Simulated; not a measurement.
# SiH₂ (triplet): correlated methods under varied settings at distance H1–H2 along a hydrogen transfer = 0.745 Å

Aim: run SiH₂ (triplet) at one geometry under a spread of methods, basis sets, frozen cores, active spaces and options, and see what each costs and gives.

Program: an electronic-structure code, Gaussian basis. Level of theory: the settings change from run to run. These are calculated values, not measurements.

### 1 The geometry

The geometry derives from fragments relaxed apart (PBE0/def2-TZVP) and kept rigid, so it is no stationary point. A hydrogen atom is moved between rigid fragments.

3 atoms, charge 0, spin multiplicity 3.

Atoms are counted from 1 here; the program's logs count them from 0.

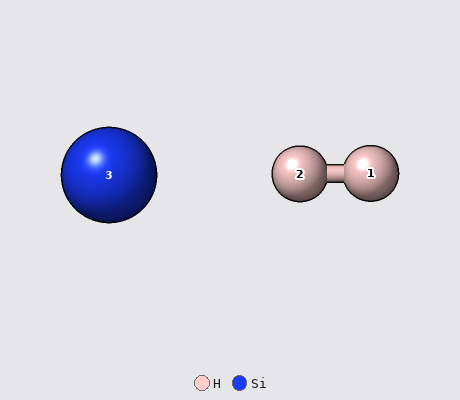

The structure; hydrogen pink, silicon blue; atoms are numbered from 1 in the order of the file.

### 2 BCCD(T) on ROHF/def2-SVP

in.yaml reads:

```yaml
crystal:
  periodic: [false, false, false]
  atoms:
    - {symbol: H, position_ang: [0.000000, 0.000000, -1.167000]}
    - {symbol: H, position_ang: [0.000000, 0.000000, -0.422000]}
    - {symbol: Si, position_ang: [0.000000, 0.000000, 1.589000]}
basis:
  gaussian: {orbitals: def2-SVP}
magnetization: {spin_polarized: false, initial_magnetization: 2}
correlation: {method: bccd_t, electrons: outside_noble_gas}
```

Command:

```bash
$ dft run in.yaml --threads 1 --pin off --events-out ev --progress --plain --max-ram 2393MiB
```

What it wrote (excerpt; [...] marks lines left out):

```text
Functional definition: HF
  name "HF"
  cite "Fock, Z. Phys. 61, 126 (1930) doi:10.1007/BF01340294"
  parent pbe
[...]
270 factors; integrals over basis functions are off by at most 1.3e-3 eV
[...]
mean field -7887.69578100 eV, -289.8674734794 hartree, gradient 1.1e-6 eV, S^2 2.000000; 7 other end points of the search recorded, 0 dependent functions left out
[...]
determinant -7887.69578100 eV, -289.8674734794 hartree, with singles and doubles -7890.50122371 eV, -289.9705715974 hartree
determinant -7887.18829319 eV, -289.8488236464 hartree, with singles and doubles -7890.05072897 eV, -289.9540162211 hartree
determinant -7887.69578100 eV, -289.8674734794 hartree, with singles and doubles -7890.50098491 eV, -289.9705628219 hartree
determinant -7887.18829319 eV, -289.8488236464 hartree, with singles and doubles -7890.05055931 eV, -289.9540099863 hartree
5 core orbitals not correlated: weight in the atoms' cores, before any rotation towards them, 1.000 or more for the frozen orbitals, at most 0.000 for the correlated occupied ones
reference -7887.69578100 eV, -289.8674734794 hartree; 4, 2 occupied and 19, 21 virtual orbitals, 270 factors
second order -2.03959038 eV of doubles, -0.06460607 eV of singles
cycle   1  -2.80761976 eV  change   -2.4e-3 eV  update   2.1e-3
[...]
cycle   8  -2.80559218 eV  change   -1.4e-6 eV  update   4.6e-6
perturbative correction -0.04075497 eV, -0.0014977174 hartree
Total energy: -7890.54212814 eV, -289.9720748077 hartree
```

Wall time 0.66 s (1 thread of Arm Neoverse V2, shared host).

From the report: correlation -2.8463 eV; largest double amplitude 0.09.

### 3 NEVPT4(SD)(4,3)/def2-SVP

in.yaml: that of step 2 with these lines changed.

```diff
@@ -9,2 +9,2 @@
 magnetization: {spin_polarized: false, initial_magnetization: 2}
-correlation: {method: bccd_t, electrons: outside_noble_gas}
+correlation: {method: fic_nevpt4_sd, electrons: valence, active_space: {window: {electrons: 4, orbitals: 3}, states: [{multiplicity: 3, weights: [1, 0.5]}], root: 0}}
```

Launched as before.

What it wrote (excerpt; [...] marks lines left out):

```text
Functional definition: HF
  name "HF"
  cite "Fock, Z. Phys. 61, 126 (1930) doi:10.1007/BF01340294"
  parent pbe
[...]
391 factors; integrals over basis functions are off by at most 1.7e-7 eV
[...]
mean field -7887.69578674 eV, -289.8674736904 hartree, gradient 1.1e-6 eV, S^2 2.000000; 7 other end points of the search recorded, 0 dependent functions left out
reference -7887.69578674 eV, -289.8674736904 hartree; 9, 7 occupied and 19, 21 virtual orbitals, 391 factors
state -7887.68660888 eV, -289.8671364103 hartree
state -7881.19570478 eV, -289.6286000844 hartree
state -7887.68660888 eV, -289.8671364103 hartree; corrected -7890.46620015 eV, -289.9692845055 hartree
state -7881.19570478 eV, -289.6286000844 hartree; corrected -7884.05766557 eV, -289.7337752034 hartree
Total energy: -7890.46620015 eV, -289.9692845055 hartree
```

Wall time 0.48 s (1 thread of Arm Neoverse V2, shared host).

From the report: 5 determinants; active occupations (of the averaged states) 1.67, 1.33, 1.00.

### 4 MRCISD+Q(relaxed)(4,5)/def2-mTZVP

in.yaml reads:

```yaml
crystal:
  periodic: [false, false, false]
  atoms:
    - {symbol: H, position_ang: [0.000000, 0.000000, -1.167000]}
    - {symbol: H, position_ang: [0.000000, 0.000000, -0.422000]}
    - {symbol: Si, position_ang: [0.000000, 0.000000, 1.589000]}
basis:
  gaussian: {orbitals: def2-mTZVP}
magnetization: {spin_polarized: false, initial_magnetization: 2}
correlation: {method: fic_mrcisd_q_relaxed, electrons: outside_noble_gas, active_space: {window: {electrons: 4, orbitals: 5}}}
accuracy: high
```

Same command.

What it wrote (excerpt; [...] marks lines left out):

```text
Functional definition: HF
  name "HF"
  cite "Fock, Z. Phys. 61, 126 (1930) doi:10.1007/BF01340294"
  parent pbe
[...]
418 factors; integrals over basis functions are off by at most 3.9e-9 eV
[...]
mean field -7890.32578974 eV, -289.9641245179 hartree, gradient 9.8e-9 eV, S^2 2.000000; 7 other end points of the search recorded, 0 dependent functions left out
reference -7890.32578974 eV, -289.9641245179 hartree; 9, 7 occupied and 19, 21 virtual orbitals, 418 factors
state -7890.99475803 eV, -289.9887086493 hartree
contracted CI cycle   1: correlation 0.00000000 eV, 0.0000000000 hartree, residual 8.14e0 eV
contracted CI cycle   2: correlation -1.51646109 eV, -0.0557289172 hartree, residual 2.02e0 eV
contracted CI cycle   3: correlation -1.60793112 eV, -0.0590903788 hartree, residual 1.12e0 eV
contracted CI cycle   4: correlation -1.63167501 eV, -0.0599629507 hartree, residual 5.86e-1 eV
[...]
contracted CI cycle   7: correlation -1.77512624 eV, -0.0652346860 hartree, residual 7.99e-3 eV
contracted CI cycle   8: correlation -1.77512753 eV, -0.0652347336 hartree, residual 2.45e-3 eV
contracted CI cycle   9: correlation -1.77512766 eV, -0.0652347383 hartree, residual 7.14e-4 eV
contracted CI cycle  10: correlation -1.77512767 eV, -0.0652347387 hartree, residual 2.41e-4 eV
contracted CI cycle  11: correlation -1.77512767 eV, -0.0652347388 hartree, residual 8.29e-5 eV
contracted CI cycle  12: correlation -1.77512767 eV, -0.0652347388 hartree, residual 2.73e-5 eV
contracted CI cycle  13: correlation -1.77512767 eV, -0.0652347388 hartree, residual 8.41e-6 eV
contracted CI cycle  14: correlation -1.77512767 eV, -0.0652347388 hartree, residual 2.66e-6 eV
state -7890.85053843 eV, -289.9834086768 hartree; corrected -7892.70945759 eV, -290.0517226956 hartree
state -7890.99475803 eV, -289.9887086493 hartree; corrected -7892.72107514 eV, -290.0521496328 hartree
Total energy: -7892.72107514 eV, -290.0521496328 hartree
```

It took 1.3 s on 1 thread of Arm Neoverse V2, shared host.

From the report: 24 determinants; active occupations 1.97, 1.00, 1.00, 0.03, 0.00.

### 5 BCCD(T) on ROHF/cc-pVDZ

in.yaml reads:

```yaml
crystal:
  periodic: [false, false, false]
  atoms:
    - {symbol: H, position_ang: [0.000000, 0.000000, -1.167000]}
    - {symbol: H, position_ang: [0.000000, 0.000000, -0.422000]}
    - {symbol: Si, position_ang: [0.000000, 0.000000, 1.589000]}
basis:
  gaussian: {orbitals: cc-pVDZ}
magnetization: {spin_polarized: false, initial_magnetization: 2}
correlation: {method: bccd_t, electrons: outside_noble_gas}
accuracy: high
```

The command is unchanged.

What it wrote (excerpt; [...] marks lines left out):

```text
Functional definition: HF
  name "HF"
  cite "Fock, Z. Phys. 61, 126 (1930) doi:10.1007/BF01340294"
  parent pbe
[...]
498 factors; integrals over basis functions are off by at most 3.6e-9 eV
[...]
mean field -7890.32219450 eV, -289.9639923953 hartree, gradient 2.5e-8 eV, S^2 2.000000; 7 other end points of the search recorded, 0 dependent functions left out
[...]
determinant -7890.32219450 eV, -289.9639923953 hartree, with singles and doubles -7893.21036828 eV, -290.0701308241 hartree
determinant -7889.80976244 eV, -289.9451608645 hartree, with singles and doubles -7892.74881308 eV, -290.0531689835 hartree
determinant -7890.32219450 eV, -289.9639923953 hartree, with singles and doubles -7893.21011576 eV, -290.0701215442 hartree
determinant -7889.80976244 eV, -289.9451608645 hartree, with singles and doubles -7892.74862533 eV, -290.0531620836 hartree
5 core orbitals not correlated: weight in the atoms' cores, before any rotation towards them, 1.000 or more for the frozen orbitals, at most 0.000 for the correlated occupied ones
reference -7890.32219450 eV, -289.9639923953 hartree; 4, 2 occupied and 19, 21 virtual orbitals, 498 factors
second order -2.09564104 eV of doubles, -0.06514685 eV of singles
cycle   1  -2.89063049 eV  change   -2.7e-3 eV  update   1.8e-3
[...]
cycle  20  -2.88885357 eV  change   6.0e-11 eV  update  2.5e-10
perturbative correction -0.04242442 eV, -0.0015590686 hartree
Total energy: -7893.25347248 eV, -290.0717148744 hartree
```

Run time: 1 s. Hardware: 1 thread of Arm Neoverse V2, shared host.

From the report: correlation -2.9313 eV; largest double amplitude 0.09.

### 6 NEVPT4(SD)(6,4)/cc-pVDZ

in.yaml: that of step 5 with these lines changed.

```diff
@@ -9,3 +9,3 @@
 magnetization: {spin_polarized: false, initial_magnetization: 2}
-correlation: {method: bccd_t, electrons: outside_noble_gas}
-accuracy: high
+hamiltonian: {pseudopotentials: {relativity: scalar}}
+correlation: {method: fic_nevpt4_sd, electrons: outside_noble_gas, active_space: {window: {electrons: 6, orbitals: 4}}}
```

The command is unchanged.

What it wrote:

```text
Functional definition: HF
  name "HF"
  cite "Fock, Z. Phys. 61, 126 (1930) doi:10.1007/BF01340294"
  parent pbe
  exchange = exact_x
  correlation = 0
269 factors; integrals over basis functions are off by at most 1.3e-3 eV
mean field evaluation 1: about -7904.6738 eV, gradient 7.1e0 eV
mean field evaluation 2: about -7904.6739 eV, gradient 7.1e0 eV
mean field evaluation 4: about -7905.1015 eV, gradient 2.7e-1 eV
mean field evaluation 8: about -7905.1018 eV, gradient 3.5e-4 eV
mean field evaluation 16: about -7904.5910 eV, gradient 1.5e-6 eV
mean field evaluation 32: about -7904.5910 eV, gradient 3.8e-4 eV
mean field -7905.10183804 eV, -290.5071342775 hartree, gradient 8.4e-7 eV, S^2 2.000000; 7 other end points of the search recorded, 0 dependent functions left out
reference -7905.10183804 eV, -290.5071342775 hartree; 9, 7 occupied and 19, 21 virtual orbitals, 269 factors
state -7905.10183804 eV, -290.5071342775 hartree
state -7905.10183804 eV, -290.5071342775 hartree; corrected -7907.90978649 eV, -290.6103244796 hartree
Total energy: -7907.90978649 eV, -290.6103244796 hartree
Relativity: scalar
```

It took 0.43 s on 1 thread of Arm Neoverse V2, shared host.

From the report: 2 determinants; active occupations 2.00, 2.00, 1.00, 1.00.

### 7 NEVPT2(6,5)/def2-mTZVP

in.yaml reads:

```yaml
crystal:
  periodic: [false, false, false]
  atoms:
    - {symbol: H, position_ang: [0.000000, 0.000000, -1.167000]}
    - {symbol: H, position_ang: [0.000000, 0.000000, -0.422000]}
    - {symbol: Si, position_ang: [0.000000, 0.000000, 1.589000]}
basis:
  gaussian: {orbitals: def2-mTZVP}
magnetization: {spin_polarized: false, initial_magnetization: 2}
correlation: {method: sc_nevpt2, electrons: outside_noble_gas, active_space: {window: {electrons: 6, orbitals: 5}}}
```

Same command.

What it wrote (excerpt; [...] marks lines left out):

```text
Functional definition: HF
  name "HF"
  cite "Fock, Z. Phys. 61, 126 (1930) doi:10.1007/BF01340294"
  parent pbe
[...]
255 factors; integrals over basis functions are off by at most 1.3e-3 eV
[...]
mean field -7890.32578735 eV, -289.9641244303 hartree, gradient 2.6e-6 eV, S^2 2.000000; 7 other end points of the search recorded, 0 dependent functions left out
reference -7890.32578735 eV, -289.9641244303 hartree; 9, 7 occupied and 19, 21 virtual orbitals, 255 factors
state -7890.87230304 eV, -289.9842085115 hartree
state -7890.87230304 eV, -289.9842085115 hartree; corrected -7892.05657098 eV, -290.0277295555 hartree
state -7890.67158867 eV, -289.9768323943 hartree
state -7890.67158867 eV, -289.9768323943 hartree; corrected -7892.04194772 eV, -290.0271921607 hartree
state -7890.87230304 eV, -289.9842085115 hartree; corrected -7892.05657098 eV, -290.0277295555 hartree
Total energy: -7892.05657098 eV, -290.0277295555 hartree
```

Wall time 0.37 s (1 thread of Arm Neoverse V2, shared host).

From the report: 24 determinants; active occupations 2.00, 1.97, 1.00, 1.00, 0.03.

### 8 CCSD(T)/cc-pVDZ

in.yaml reads:

```yaml
crystal:
  periodic: [false, false, false]
  atoms:
    - {symbol: H, position_ang: [0.000000, 0.000000, -1.167000]}
    - {symbol: H, position_ang: [0.000000, 0.000000, -0.422000]}
    - {symbol: Si, position_ang: [0.000000, 0.000000, 1.589000]}
basis:
  gaussian: {orbitals: cc-pVDZ}
magnetization: {spin_polarized: false, initial_magnetization: 2}
hamiltonian: {xc: {name: B3LYP}, pseudopotentials: {relativity: scalar}}
correlation: {method: ccsd_t, electrons: outside_noble_gas, diis_vectors: 12}
```

Launched as before.

What it wrote (excerpt; [...] marks lines left out):

```text
Functional definition: B3LYP
  name "B3LYP"
  cite "Stephens, Devlin, Chabalowski & Frisch, J. Phys. Chem. 98, 11623 (1994) doi:10.1021/j100096a001"
  cite "Becke, Phys. Rev. A 38, 3098 (1988) doi:10.1103/PhysRevA.38.3098"
  cite "Lee, Yang & Parr, Phys. Rev. B 37, 785 (1988) doi:10.1103/PhysRevB.37.785"
  cite "Vosko, Wilk & Nusair, Can. J. Phys. 58, 1200 (1980) doi:10.1139/p80-159"
[...]
269 factors; integrals over basis functions are off by at most 1.3e-3 eV
[...]
mean field -7921.25794023 eV, -291.1008600819 hartree, gradient 1.7e-6 eV, S^2 2.000000; 6 other end points of the search recorded, 0 dependent functions left out
[...]
5 core orbitals not correlated: weight in the atoms' cores, before any rotation towards them, 1.000 or more for the frozen orbitals, at most 0.000 for the correlated occupied ones
reference -7904.98333604 eV, -290.5027794094 hartree; 4, 2 occupied and 19, 21 virtual orbitals, 269 factors
second order -2.14214808 eV of doubles, -0.12903768 eV of singles
cycle   1  -2.76709984 eV  change   -5.0e-1 eV  update   5.8e-2
[...]
cycle  11  -2.96230979 eV  change   -3.0e-6 eV  update   2.7e-6
perturbative correction -0.04578587 eV, -0.0016825997 hartree
Total energy: -7907.99143170 eV, -290.6133248858 hartree
Relativity: scalar
```

Run time: 1.3 s. Hardware: 1 thread of Arm Neoverse V2, shared host.

From the report: correlation -3.0081 eV; T1 0.022; largest double amplitude 0.09. The orbitals are Kohn-Sham ones, so correlation energy and T1 don't compare with those on Hartree-Fock orbitals.

### 9 MRCISD+Q(2,8)/cc-pVDZ

in.yaml: that of step 8 with these lines changed.

```diff
@@ -9,3 +9,3 @@
 magnetization: {spin_polarized: false, initial_magnetization: 2}
-hamiltonian: {xc: {name: B3LYP}, pseudopotentials: {relativity: scalar}}
-correlation: {method: ccsd_t, electrons: outside_noble_gas, diis_vectors: 12}
+correlation: {method: fic_mrcisd_q, electrons: outside_noble_gas, active_space: {window: {electrons: 2, orbitals: 8}}}
+scf: {lower_state_search: light}
```

The command is unchanged.

What it wrote (excerpt; [...] marks lines left out):

```text
Functional definition: HF
  name "HF"
  cite "Fock, Z. Phys. 61, 126 (1930) doi:10.1007/BF01340294"
  parent pbe
[...]
269 factors; integrals over basis functions are off by at most 1.3e-3 eV
[...]
mean field -7890.32219027 eV, -289.9639922400 hartree, gradient 8.5e-7 eV, S^2 2.000000; 7 other end points of the search recorded, 0 dependent functions left out
reference -7890.32219027 eV, -289.9639922400 hartree; 9, 7 occupied and 19, 21 virtual orbitals, 269 factors
state -7890.50404066 eV, -289.9706751186 hartree
contracted CI cycle   1: correlation 0.00000000 eV, 0.0000000000 hartree, residual 1.09e1 eV
contracted CI cycle   2: correlation -2.53577299 eV, -0.0931879387 hartree, residual 1.91e0 eV
contracted CI cycle   3: correlation -2.61962695 eV, -0.0962695148 hartree, residual 4.10e-1 eV
contracted CI cycle   4: correlation -2.62365621 eV, -0.0964175872 hartree, residual 1.29e-1 eV
contracted CI cycle   5: correlation -2.62402823 eV, -0.0964312587 hartree, residual 4.05e-2 eV
contracted CI cycle   6: correlation -2.62406386 eV, -0.0964325681 hartree, residual 1.17e-2 eV
contracted CI cycle   7: correlation -2.62406689 eV, -0.0964326794 hartree, residual 3.25e-3 eV
contracted CI cycle   8: correlation -2.62406714 eV, -0.0964326888 hartree, residual 1.05e-3 eV
contracted CI cycle   9: correlation -2.62406717 eV, -0.0964326897 hartree, residual 2.80e-4 eV
state -7890.50404066 eV, -289.9706751186 hartree; corrected -7893.33175046 eV, -290.0745915371 hartree
Total energy: -7893.33175046 eV, -290.0745915371 hartree
```

It took 1.6 s on 1 thread of Arm Neoverse V2, shared host.

From the report: 20 determinants; active occupations 0.99, 0.99, 0.00, 0.00, 0.00, 0.00, 0.00, 0.00.

### 10 All runs side by side

Where basis and cores are those of an earlier FCI/cc-pVDZ run (-7893.2690 eV), and the state is the same kind, the miss against it is given.

| level | correlated | functions | energy (eV) | from FCI (meV) | time |
| --- | --- | --- | --- | --- | --- |
| BCCD(T) on ROHF/def2-SVP | outside noble gas | 28 | -7890.5421 |  | 0.66 s |
| NEVPT4(SD)(4,3)/def2-SVP (lowest root of an average) | valence | 28 | -7890.4662 |  | 0.48 s |
| MRCISD+Q(relaxed)(4,5)/def2-mTZVP | outside noble gas | 28 | -7892.7211 |  | 1.3 s |
| BCCD(T) on ROHF/cc-pVDZ | outside noble gas | 28 | -7893.2535 | 15.5 | 1 s |
| NEVPT4(SD)(6,4)/cc-pVDZ (relativity set) | outside noble gas | 28 | -7907.9098 |  | 0.43 s |
| NEVPT2(6,5)/def2-mTZVP | outside noble gas | 28 | -7892.0566 |  | 0.37 s |
| CCSD(T)/cc-pVDZ (on B3LYP orbitals, relativity set) | outside noble gas | 28 | -7907.9914 |  | 1.3 s |
| MRCISD+Q(2,8)/cc-pVDZ | outside noble gas | 28 | -7893.3318 | -62.8 | 1.6 s |

### 11 Summary of results

```
quantity                           value
    runs                               8
quickest  NEVPT2(6,5)/def2-mTZVP, 0.37 s
 slowest    MRCISD+Q(2,8)/cc-pVDZ, 1.6 s
```

What this shows: Total energies in different bases, with other cores or another treatment of relativity can't be set against each other. MRCISD+Q(2,8)/cc-pVDZ took 4 times as long as NEVPT2(6,5)/def2-mTZVP; the jobs differ in more than the method. Among the correlated runs with a miss given, it spans -63 to +16 meV.
